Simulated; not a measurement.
# Ge_Si (+1) in a 108-atom cell of SiC (P6_3mc)

Aim: the structure, spin and electronic states of Ge_Si in SiC (P6_3mc) with charge +1. The model is a cell of 108 host atoms with 1 Si taken out and 1 Ge put in.

Main program and level: unnamed code; plane-wave PAW DFT, r2SCAN; relaxation and single points of a defect supercell at fixed charge in a uniform background.

## Step 1: The starting structure

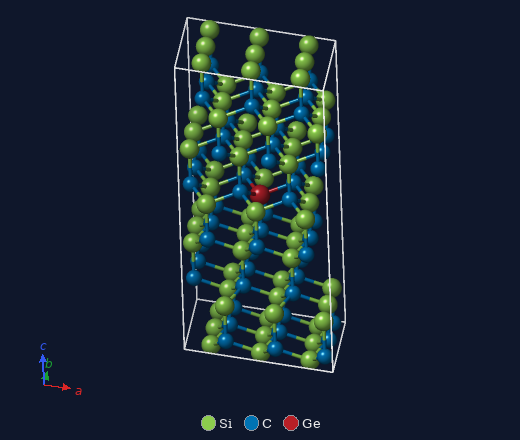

The starting structure, seen slightly off an axis (silicon green, carbon blue, germanium red). Some periodic images of atoms are drawn too.

The cell holds 108 atoms: 53 Si, 54 C and 1 Ge. Cell: a = 9.236 Å, b = 9.236 Å, c = 15.108 Å, α = 90.0°, β = 90.0°, γ = 120.0°. It derives from SiC (space group P6_3mc). Nearest the centre at fractional (0.667, 0.667, 0.500): Ge101 at 0.00 Å, C71 at 1.89 Å, C107 at 1.89 Å, C59 at 1.89 Å, C104 at 1.89 Å, Si77 at 3.08 Å, Si53 at 3.08 Å, Si5 at 3.08 Å. The cell carries charge +1.

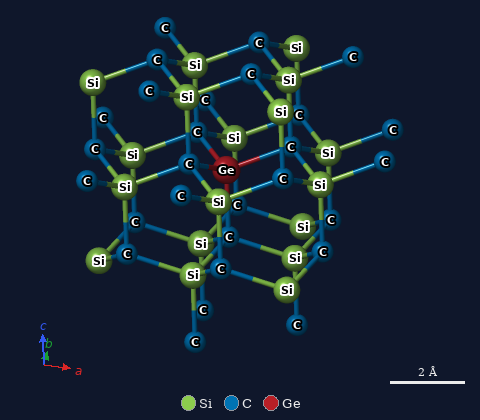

The atoms within 5 Å of the centre.

The host's dielectric constants go in as inputs: (7.09, 7.09, 7.35) for the electrons alone, (10.43, 10.43, 10.95) with the ions, computed on the host (DFPT, PBEsol, on the r2SCAN cell), and a cell off the functional's own equilibrium shifts the ionic part.

The cell's shortest repeat is 9.2 Å.

The total moment is held at 1 μB.

## Step 2: Relaxation, r2SCAN

Random displacements of about 0.05 Å break the site symmetry at the start, so that the relaxation can reach a distorted minimum if there is one. Forces are taken at one point at (¼, ¼, ¼). The cell holds 1 electron fewer than the neutral one, with a uniform background that keeps it neutral on the whole. The electron count is odd, so at least one spin is unpaired; this run locks the moment at 1 μB.

qp1_M1.relax/input.yaml

```yaml
crystal:
  lattice:
    - [9.23599493, 0.0, 0.0]
    - [-4.61799746, 7.99860624, 0.0]
    - [0.0, 0.0, 15.1078644]
  atoms:
    - { symbol: Si, position: [0.11111111, 0.22222222, 0.8329854] }
    - { symbol: Si, position: [0.22222222, 0.11111111, 0.3329854] }
[... 2 atom lines left out ...]
    - { symbol: Si, position: [0.0, 0.0, 0.49972248] }
[... 2 atom lines left out ...]
    - { symbol: C, position: [0.0, 0.0, 0.37436694] }
[... 2 atom lines left out ...]
    - { symbol: C, position: [0.22222222, 0.11111111, 0.54152848] }
[... 2 atom lines left out ...]
    - { symbol: Si, position: [0.22222222, 0.44444444, 0.3329854] }
    - { symbol: Si, position: [0.22222222, 0.44444444, 0.66650102] }
[... 7 atom lines left out ...]
    - { symbol: C, position: [0.22222222, 0.44444444, 0.54152848] }
[... 5 atom lines left out ...]
    - { symbol: Si, position: [0.0, 0.66666667, 0.49972248] }
[... 2 atom lines left out ...]
    - { symbol: C, position: [0.0, 0.66666667, 0.37436694] }
    - { symbol: C, position: [0.11111111, 0.88888889, 0.70799668] }
[... 1 atom line left out ...]
    - { symbol: C, position: [0.22222222, 0.77777778, 0.54152848] }
[... 5 atom lines left out ...]
    - { symbol: Si, position: [0.33333333, 0.0, 0.49972248] }
[... 3 atom lines left out ...]
    - { symbol: C, position: [0.44444444, 0.22222222, 0.70799668] }
[... 1 atom line left out ...]
    - { symbol: C, position: [0.55555556, 0.11111111, 0.54152848] }
[... 2 atom lines left out ...]
    - { symbol: Si, position: [0.55555556, 0.44444444, 0.3329854] }
    - { symbol: Si, position: [0.55555556, 0.44444444, 0.66650102] }
[... 1 atom line left out ...]
    - { symbol: Si, position: [0.33333333, 0.33333333, 0.49972248] }
[... 2 atom lines left out ...]
    - { symbol: C, position: [0.33333333, 0.33333333, 0.37436694] }
    - { symbol: C, position: [0.44444444, 0.55555556, 0.70799668] }
    - { symbol: C, position: [0.55555556, 0.44444444, 0.20799668] }
    - { symbol: C, position: [0.55555556, 0.44444444, 0.54152848] }
[... 2 atom lines left out ...]
    - { symbol: Si, position: [0.55555556, 0.77777778, 0.3329854] }
    - { symbol: Si, position: [0.55555556, 0.77777778, 0.66650102] }
[... 1 atom line left out ...]
    - { symbol: Si, position: [0.33333333, 0.66666667, 0.49972248] }
[... 2 atom lines left out ...]
    - { symbol: C, position: [0.33333333, 0.66666667, 0.37436694] }
    - { symbol: C, position: [0.44444444, 0.88888889, 0.70799668] }
    - { symbol: C, position: [0.55555556, 0.77777778, 0.20799668] }
    - { symbol: C, position: [0.55555556, 0.77777778, 0.54152848] }
[... 2 atom lines left out ...]
    - { symbol: Si, position: [0.88888889, 0.11111111, 0.3329854] }
    - { symbol: Si, position: [0.88888889, 0.11111111, 0.66650102] }
[... 1 atom line left out ...]
    - { symbol: Si, position: [0.66666667, 0.0, 0.49972248] }
[... 2 atom lines left out ...]
    - { symbol: C, position: [0.66666667, 0.0, 0.37436694] }
[... 2 atom lines left out ...]
    - { symbol: C, position: [0.88888889, 0.11111111, 0.54152848] }
[... 2 atom lines left out ...]
    - { symbol: Si, position: [0.88888889, 0.44444444, 0.3329854] }
    - { symbol: Si, position: [0.88888889, 0.44444444, 0.66650102] }
[... 1 atom line left out ...]
    - { symbol: Si, position: [0.66666667, 0.33333333, 0.49972248] }
[... 2 atom lines left out ...]
    - { symbol: C, position: [0.66666667, 0.33333333, 0.37436694] }
    - { symbol: C, position: [0.77777778, 0.55555556, 0.70799668] }
[... 1 atom line left out ...]
    - { symbol: C, position: [0.88888889, 0.44444444, 0.54152848] }
[... 2 atom lines left out ...]
    - { symbol: Si, position: [0.88888889, 0.77777778, 0.3329854] }
    - { symbol: Si, position: [0.88888889, 0.77777778, 0.66650102] }
[... 1 atom line left out ...]
    - { symbol: Ge, position: [0.66666667, 0.66666667, 0.49972248] }
[... 2 atom lines left out ...]
    - { symbol: C, position: [0.66666667, 0.66666667, 0.37436694] }
    - { symbol: C, position: [0.77777778, 0.88888889, 0.70799668] }
    - { symbol: C, position: [0.88888889, 0.77777778, 0.20799668] }
    - { symbol: C, position: [0.88888889, 0.77777778, 0.54152848] }
    - { symbol: C, position: [0.77777778, 0.88888889, 0.04152848] }
  host:
    repeats: [3, 3, 1]
    atoms:
      - { symbol: Si, position: [0.33333333, 0.66666667, 0.8329854] }
      - { symbol: Si, position: [0.66666667, 0.33333333, 0.3329854] }
      # ... 10 more atoms of the perfect host
total_charge: 1
basis:
  ecutwfc: 500
  xc_grid: 2
hamiltonian:
  xc: r2scan
  pseudopotentials: { kind: paw, paw: { folder: soft_1 } }
kpoints:
  mp_grid: { grid: [1, 1, 1], shift: [0.25, 0.25, 0.25] }
magnetization:
  spin_polarized: true
  initial_magnetization: 1
  spin_locking: { lock_magnetization: hard }
scf:
  occupations: { method: fixed }
  max_iter: 60
output:
  forces: true
  charged_corrections:
    epsilon: [7.09, 7.09, 7.35]
    static_epsilon: [10.43, 10.43, 10.95]
    defect_position: [0.666667, 0.666667, 0.499722]
relax:
  f_tol: 0.02
  max_steps: 80
  random_displacement: { amplitude: 0.05, seed: 9776 }
checkpoint:
  write: "../qp1_M1.relax.run"
  compress: false
  write_wavefunctions: true
  write_every: 100000
```

Command:

```bash
dft run input.yaml --threads 4 --pin off --max-ram 15073MiB --backend cpu --events-out ev --progress --plain --runs-dir out
```

Numbers of over 12 decimals in the logs are rounded to 6 here.

The log of the run:

```text
[... repeated set-up lines and file paths are left out, and long positions are rounded to six places ...]
Warning: This run holds its total moment fixed (magnetization.spin_locking.lock_magnetization: hard) and mixes its density by anderson or broyden (scf.mixing.algorithm, typed or taken by auto). [...]
Engine: dft, aarch64-unknown-linux-gnu
Pseudopotentials: kind: paw
Pseudopotential: Si, paw, valence charge 4, recommended cutoff 500 eV (meta_gga), soft_1/Si.paw
Pseudopotential: C, paw, valence charge 4, recommended cutoff 500 eV (meta_gga), soft_1/C.paw
Pseudopotential: Ge, paw, valence charge 14, recommended cutoff 500 eV (meta_gga), soft_1/Ge.paw
Functional definition: r2SCAN
  parameter k0 = 0.174
  parameter k1 = 0.065
  parameter a1 = 4.9479
  exchange = r2scan_x(k0 = k0, k1 = k1, a1 = a1)
  correlation = r2scan_c
Crystal: 108 atoms, lattice volume = 1116.095 Å³
Basis set: ecut = 500 eV, 28399 PW (Γ), exchange–correlation on 144×144×240 points (8 copies of the dense FFT grid, shifted against one another)
Bands: 329, of which v1, the nominal top of the filled ones, is band 221 counted from 1 (220 counted from 0)
Symmetry: 1 space group operations
k-points: 1
Non-local potential: Si, projectors of the file, l = 0: 2, l = 1: 2, l = 2: 1
Non-local potential: C, projectors of the file, l = 0: 2, l = 1: 2, l = 2: 1
Non-local potential: Ge, projectors of the file, l = 0: 2, l = 1: 2, l = 2: 3, l = 3: 1
PAW form: soft (Blöchl's): semilocal exchange-correlation on the pseudo side does not see the compensation charge
PAW frozen core: Si, regenerated for the run's functional (the file was generated under x = pbe(κ = 0.804, μ = 0.219515), c = pbe(β = 0.066725))
PAW frozen core: C, regenerated for the run's functional (the file was generated under x = pbe(κ = 0.804, μ = 0.219515), c = pbe(β = 0.066725))
PAW frozen core: Ge, regenerated for the run's functional (the file was generated under x = pbe(κ = 0.804, μ = 0.219515), c = pbe(β = 0.066725))
PAW one-centre angular grid: Si, 302 points (default); XC on 160 Gauss nodes
PAW one-centre angular grid: C, 302 points (default); XC on 219 of its mesh's 2255 points in the sphere
PAW one-centre angular grid: Ge, 590 points (default); XC on 160 Gauss nodes
Initial density: superposition of atomic densities (chi_scale 0.1, normalization cell)
Starting moments: Σ|m| = 1 μB on 108 of 108 sites
Initial wavefunctions: pseudopotential atomic-orbital guess
Functional: x = r2scan, c = r2scan; τ floored in thin density (d = 2e-4 eV/Å³)
SCF iter   1: F=—  HF=-51877.866301 eV  |F-HF|=—  |Δ(HF+E_count)|=         —  Δρ=7.26e-2 (↑7.26e-2 ↓7.18e-2)  dr2=2.88e2  dr2_τ=7.44e0  dr2_m=8.54e-3  M=1.000 μB ∫|m|=1.003 μB  β_m=1.20  ethr=3.10e-3  ⟨swp⟩=5.0  Hψ=2238  notcnv=0  defer=210
preconditioner: auto → Resta (q_TF=auto, 2.337 Å⁻¹)  ε∞=3.7  [insulator: Δε(μ)=0.087 eV  Ē_g=14.095 eV  n_scr=244 (ndim 8)  ℏωp=23.3 eV  f_vac=0.000  ε∞_Penn≈3.7]
spin=Collinear: Resta preconditioning applied to the charge; magnetization (m = ρ↑ − ρ↓) channel mixes plain (no charge-response kernel on spin).
SCF iter   2: F=—  HF=-51820.520943 eV  |F-HF|=—  |Δ(HF+E_count)|=    5.73e1  Δρ=4.19e-2 (↑4.19e-2 ↓4.18e-2)  dr2=9.34e1  dr2_τ=3.93e-1  dr2_m=8.20e-4  M=1.000 μB ∫|m|=1.172 μB  β_m=1.20  ethr=3.10e-3  ⟨swp⟩=3.0  Hψ=1119  notcnv=0  defer=212  κ⁻¹=1.0e0(r=1)
SCF iter   3: F=—  HF=-51803.181211 eV  |F-HF|=—  |Δ(HF+E_count)|=    1.73e1  Δρ=1.58e-2 (↑1.57e-2 ↓1.58e-2)  dr2=7.73e0  dr2_τ=3.49e-2  dr2_m=1.00e-3  M=1.000 μB ∫|m|=1.250 μB  β_m=1.20  ethr=3.10e-3  ⟨swp⟩=3.0  Hψ=899  notcnv=0  defer=212  κ⁻¹=6.1e-2(r=2)
SCF iter   4: F=—  HF=-51803.930087 eV  |F-HF|=—  |Δ(HF+E_count)|=   7.49e-1  Δρ=1.04e-2 (↑1.04e-2 ↓1.04e-2)  dr2=2.74e0  dr2_τ=1.49e-2  dr2_m=1.72e-4  M=1.000 μB ∫|m|=1.207 μB  β_m=1.20  ethr=1.75e-3  ⟨swp⟩=2.5  Hψ=1005  notcnv=0  defer=212  κ⁻¹=3.6e-3(r=3)
SCF iter   5: F=—  HF=-51804.389796 eV  |F-HF|=—  |Δ(HF+E_count)|=   4.60e-1  Δρ=1.31e-3 (↑1.23e-3 ↓1.31e-3)  dr2=8.26e-2  dr2_τ=7.98e-4  dr2_m=3.45e-4  M=1.000 μB ∫|m|=1.166 μB  β_m=1.20  ethr=6.21e-4  ⟨swp⟩=3.0  Hψ=888  notcnv=0  defer=212  κ⁻¹=1.4e-4(r=4)
SCF iter   6: F=—  HF=-51804.397667 eV  |F-HF|=—  |Δ(HF+E_count)|=   7.87e-3  Δρ=6.57e-4 (↑6.42e-4 ↓6.57e-4)  dr2=1.46e-2  dr2_τ=1.23e-4  dr2_m=2.79e-4  M=1.000 μB ∫|m|=1.192 μB  β_m=1.20  ethr=1.87e-5  ⟨swp⟩=3.0  Hψ=899  notcnv=0  defer=213  κ⁻¹=4.1e-5(r=5)
SCF iter   7: F=—  HF=-51804.399295 eV  |F-HF|=—  |Δ(HF+E_count)|=   1.63e-3  Δρ=5.25e-4 (↑5.20e-4 ↓5.25e-4)  dr2=6.93e-3  dr2_τ=4.77e-5  dr2_m=3.21e-5  M=1.000 μB ∫|m|=1.187 μB  β_m=1.20  ethr=3.30e-6  ⟨swp⟩=3.0  Hψ=874  notcnv=0  defer=213  κ⁻¹=8.9e-6(r=6)
SCF iter   8: F=—  HF=-51804.400661 eV  |F-HF|=—  |Δ(HF+E_count)|=   1.37e-3  Δρ=1.95e-4 (↑1.94e-4 ↓1.95e-4)  dr2=1.25e-3  dr2_τ=7.92e-6  dr2_m=2.64e-5  M=1.000 μB ∫|m|=1.185 μB  β_m=1.20  ethr=1.57e-6  ⟨swp⟩=3.0  Hψ=1102  notcnv=0  defer=213  κ⁻¹=1.8e-6(r=7)
SCF iter   9: F=—  HF=-51804.401190 eV  |F-HF|=—  |Δ(HF+E_count)|=   5.29e-4  Δρ=5.14e-5 (↑4.94e-5 ↓5.14e-5)  dr2=1.04e-4  dr2_τ=9.76e-7  dr2_m=1.20e-6  M=1.000 μB ∫|m|=1.187 μB  β_m=1.20  ethr=2.83e-7  ⟨swp⟩=2.5  Hψ=835  notcnv=0  defer=213  κ⁻¹=7.4e-7(r=8)
[...]
relax step   6: F+E_penalty+E_count = -51807.94756743 eV  Δ(F+E_penalty+E_count) = -7.351e-8 eV  max|allowed force component| = 1.046e-2 eV/Å  Δτ_max = 0.0000 Å  (3 SCF iters, accepted)
NSCF: frozen V_eff on 1 k-points
the band table was solved once a step of the walk had ended and its energy, with any forces and stress, was formed, with the checks that follow a solve (3548 applications of the Hamiltonian). They found nothing against the state; [...]
iter 1 solved again at ethr=4.21e-12 eV; its pass at ethr=3.10e-3 eV (dr2=1.86e-8 eV) is discarded
SCF iter   1: F=—  HF=-51807.947567 eV  |F-HF|=—  |Δ(HF+E_count)|=         —  Δρ=7.94e-7 (↑7.86e-7 ↓7.94e-7)  dr2=1.86e-8  dr2_τ=1.43e-10  dr2_m=9.73e-11  M=1.000 μB ∫|m|=1.196 μB  β_m=1.20  ethr=4.21e-12  ⟨swp⟩=1.0  Hψ=1830  notcnv=0
SCF iter   2: F=-51807.947567 eV  HF=-51807.947567 eV  |F-HF|=1.10e-8  |Δ(HF+E_count)|=   8.10e-9  Δρ=6.03e-7 (↑6.03e-7 ↓6.03e-7)  dr2=1.02e-8  dr2_τ=6.58e-11  dr2_m=3.62e-12  M=1.000 μB ∫|m|=1.196 μB  ethr=4.21e-12  ⟨swp⟩=2.0  Hψ=1107  notcnv=0
SCF 7 converged in 2 iterations: F = -51807.947567 eV  dr2 = 1.02e-8
NSCF: frozen V_eff on 1 k-points
the band table was solved once a step of the walk had ended and its energy, with any forces and stress, was formed, with the checks that follow a solve (2118 applications of the Hamiltonian). They found nothing against the state; [...]
SCF converged after 2 iterations
Stability not checked: this state was not tested for a lower state beside it, because the mixer in use, unlike msr1, does not test its closes by its own steps (another_mixer; see scf.mixing.algorithm and scf.lower_state_search)
Magnetization: 1.0000 μB (221.0000 up, 220.0000 down)
Absolute magnetization: 1.2005 μB (∫|ρ↑−ρ↓|, with the PAW one-centre terms)
Spin contamination: 0.0006 ħ² per cell (⟨S²⟩ above its minimum at these occupations)
Per-site moments (μB) at R_I (Å): [(0.000407003, 0.776004), (0.000438415, 0.776052), (0.000505349, 0.776961), [... 105 left out ...]
Free energy (F): -51807.947567 eV
Harris-Foulkes:  -51807.947567 eV  (|F-HF|=1.10e-8)
Internal energy: -51807.947567 eV  (E = F + TS)
E sigma→0 (E₀):  -51807.947567 eV
Fermi energy:    9.162744 (↑ 9.162744, ↓ 9.059921) eV
--- Per-component energies (eV) ---
  E_band       = 1231.996405
  E_kinetic    = 7241.386145
  E_local      = -7972.878654  (includes V_loc(G=0)·N_el)
  E_nonlocal   = 2578.643015
  E_hartree    = 3131.357330
  E_xc         = -5479.758572
  E_vxc        = -6363.431279  (∫ρ·V_xc dr)
  E_paw        = -34984.880246  (= ΣΔE_a)
  E_vpaw       = -810.989124  (= ΣTr[D̂ρ^β])
  E_aug_tail   = 0.000778  (compensation charges beyond the density's cutoff)
  E_vtau       = 296.550662  (kinetic-family band-sum trace: ∫τ·v_τ [+ j·A + Jᵃ·Aᵃ] dr)
  E_ewald      = -16315.342859
  E_core_change = -6.474505  (= ΣΔE_core)
  E_smearing   = -0.000000  (= −TS)
  E_closure    = -0.000000  (closes the sum)
  E_deformation_potential = 18.142612  (in the stress; not in F)
  Σ components = -51807.947567   (vs F -51807.947567, Δ=0.00e0)
--- Forces (eV/Å), atoms counted from 1 ---
  atom   1  Si    -0.00165607    -0.00166853    -0.00111219
  atom   2  Si    -0.00383259    -0.00147539    -0.00190406
  [... 2 atoms left out ...]
  atom   5  Si     0.00010764     0.00084455     0.00414796
  [... 23 atoms left out ...]
  atom  29  Si    -0.01045571     0.00703060     0.00169420
  [... 23 atoms left out ...]
  atom  53  Si    -0.00230523     0.00150561     0.00491043
  [... 5 atoms left out ...]
  atom  59  C      0.00231918    -0.00458784     0.00310912
  [... 5 atoms left out ...]
  atom  65  Si    -0.00901050    -0.00283925     0.00253771
  [... 5 atoms left out ...]
  atom  71  C      0.00752935    -0.00432478    -0.00026683
  [... 5 atoms left out ...]
  atom  77  Si    -0.00095307     0.00704994    -0.00422562
  [... 23 atoms left out ...]
  atom 101  Ge     0.00074841     0.00414167    -0.00131468
  [... 2 atoms left out ...]
  atom 104  C     -0.00010861    -0.00004396    -0.00304979
  [... 2 atoms left out ...]
  atom 107  C      0.00327025    -0.00111102    -0.00002287
  [... 1 atom left out ...]
  max |Σ_I F_I| component: 8.76e-2 eV/Å
--- Charged-cell corrections in eV (Makov–Payne, q = +1.000 e, ε = [10.430, 10.430, 10.950]) ---
  F (periodic)     = -51807.947567  (uncorrected; the corrections below are reported, never added to it)
  E_corr1          = +0.166523  (monopole, q²α_M/2ε̄L, of the cell on which ε is isotropic)
  F Makov-Payne    = -51807.781045  (F + E_corr1; no measured alignment; for a localised charge, not one spread in a band: unchecked)
  no potential alignment in this run, which stands beside a crystal: run the host's input off dft write-host-input, and read the two finished runs by dft place-levels (neither reads a slab, a wire or a sheet, whose cell leaves a vacuum)
--- Band table (eV) ---
  k-point 0 ↑: bands = ["-14.9458", "-14.9404", "-14.9387", "-14.8675", [... 321 left out ...] "18.1427", "18.1737", "18.1995", "18.2193"]
  k-point 0 ↓: bands = ["-14.9442", "-14.9398", "-14.9354", "-14.8669", [... 321 left out ...] "18.1532", "18.1851", "18.2109", "18.2308"]
--- Relaxed structure (6 steps of the walk, 6 accepted, 0 SCFs on fresh bases) ---
  F+E_penalty+E_count = -51807.94756743 eV   max|allowed force component| = 1.046e-2 eV/Å
  atoms:
    - { symbol: Si, position: [0.112167, 0.221208, 0.833123] }
    - { symbol: Si, position: [0.221494, 0.112034, 0.332984] }
    [... 2 atoms left out ...]
    - { symbol: Si, position: [0.000418, 0.001554, 0.499822] }
    [... 23 atoms left out ...]
    - { symbol: Si, position: [0.000603, 0.667612, 0.499856] }
    [... 23 atoms left out ...]
    - { symbol: Si, position: [0.331446, 0.332542, 0.499824] }
    [... 5 atoms left out ...]
    - { symbol: C, position: [0.550553, 0.437173, 0.543002] }
    [... 5 atoms left out ...]
    - { symbol: Si, position: [0.331617, 0.667446, 0.499896] }
    [... 5 atoms left out ...]
    - { symbol: C, position: [0.551161, 0.781895, 0.543019] }
    [... 5 atoms left out ...]
    - { symbol: Si, position: [0.665512, 0.001401, 0.499912] }
    [... 23 atoms left out ...]
    - { symbol: Ge, position: [0.666042, 0.666898, 0.499870] }
    [... 2 atoms left out ...]
    - { symbol: C, position: [0.665722, 0.667753, 0.369948] }
    [... 2 atoms left out ...]
    - { symbol: C, position: [0.895912, 0.782527, 0.543011] }
    [... 1 atom left out ...]
```

Wall time 7.5 min (4 threads of Arm Neoverse V1, shared host); peak memory 5.4 GiB.

Relaxation path:

```
step  energy less that of the first step (eV)  largest force component (eV/Å)
   1                                   0.0000                          2.2099
   2                                  -2.7154                          1.1380
   3                                  -3.5432                          0.0876
   4                                  -3.5436                          0.1318
   5                                  -3.5464                          0.0105
   6                                  -3.5464                          0.0105
```

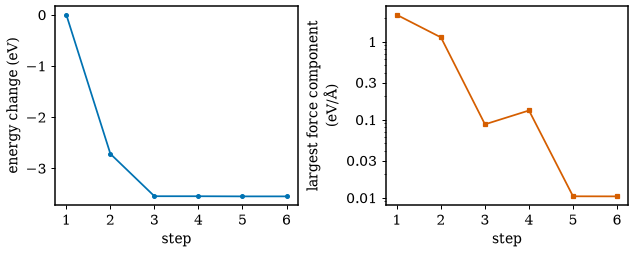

Energy and largest force along the relaxation.

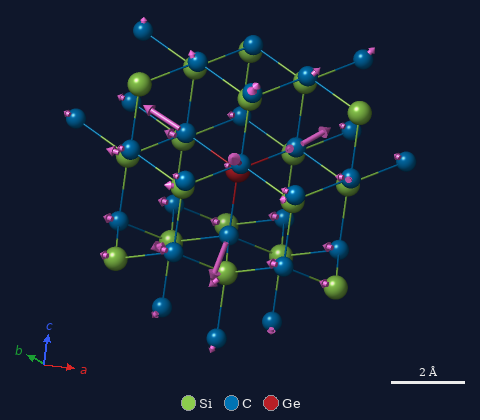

Displacements in the relaxation from the typed sites near the centre, exaggerated; the longest in the cell stands for 0.07 Å.

The atoms that moved most (Å, from the sites as typed, ahead of the random displacement):

```
atom      dx      dy      dz  length
 C71  -0.061   0.034   0.022   0.073
C104  -0.015   0.010  -0.068   0.070
 C59  -0.014  -0.057   0.021   0.062
C107   0.042   0.039   0.022   0.061
Si62  -0.019   0.013  -0.013   0.026
Si77  -0.018   0.012   0.002   0.022
Si65  -0.020   0.007   0.002   0.022
Si98  -0.006   0.013  -0.015   0.021
```

The largest force component ends at 0.0105 eV/Å, within the tolerance of 0.02 eV/Å. The energy fell by 3.55 eV, counted from the randomly displaced start.

Neighbours of Ge101 at the end:

```
atom  distance (Å)
 C59         1.950
C107         1.951
 C71         1.951
C104         1.963
Si89         3.087
Si29         3.087
Si53         3.089
 Si5         3.090
Si63         3.090
Si65         3.091
Si77         3.092
Si50         3.097
Si98         3.100
Si51         3.102
Si99         3.102
Si62         3.103
```

[end of part 1 of 2]

[Logs are printed without paths, hosts, clocks, repeated set-up lines and the standing remarks that a program may print on its own settings, such as how far it seeks lower states.]

[Hosts, paths, dates, database ids (printed as entryN), source tags and the programs' standing remarks are cut or masked in the printed files.]

[A defect's name tells the site on which it was built; relaxed atoms can leave that site.]

[For some hosts the program warned that the k-mesh of the response run may be too coarse for force constants and the static dielectric constant; such warnings are not shown here.]
